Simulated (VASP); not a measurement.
# Ni: electron bands by spin

Nickel (Ni), cubic, space group Fm3̄m (No. 225), a = 3.524 Å. A PBE calculation by VASP (19 × 19 × 19 k-points). The cell of 1 atom carries a moment of 0.63 μB. Zero is the Fermi level, the same for both spins.

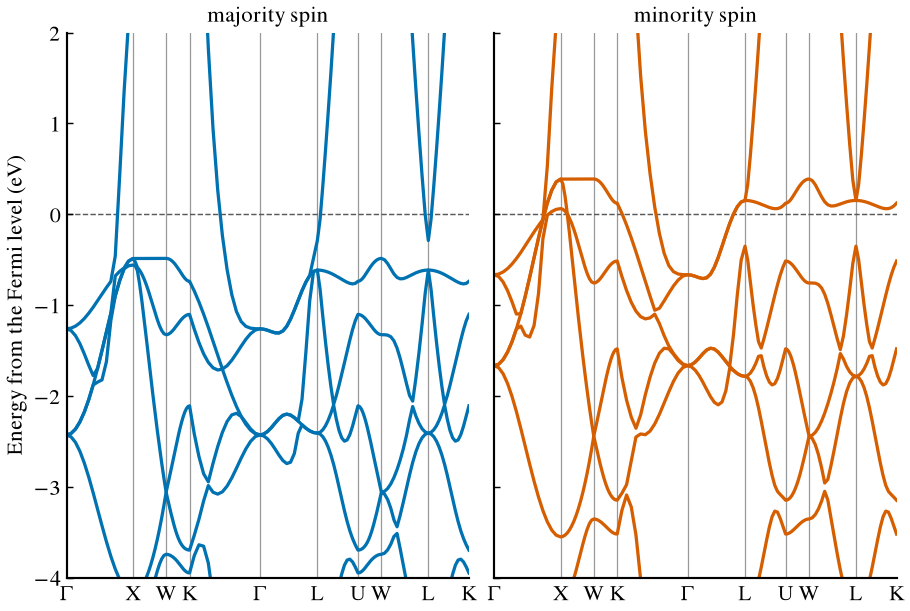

One majority band crosses the Fermi level. Four minority bands cross the Fermi level. The bands are those of this one magnetic state; whether another order of the moments lies lower isn't tested here.

Cost of the run (VASP, SCF and bands, PBE, spin-polarised, Ni, 1 atom, k-mesh 19×19×19, cutoff 400 eV): 14 s of wall time on 2 MPI ranks of AMD EPYC 9R45 (Zen 5), shared host.
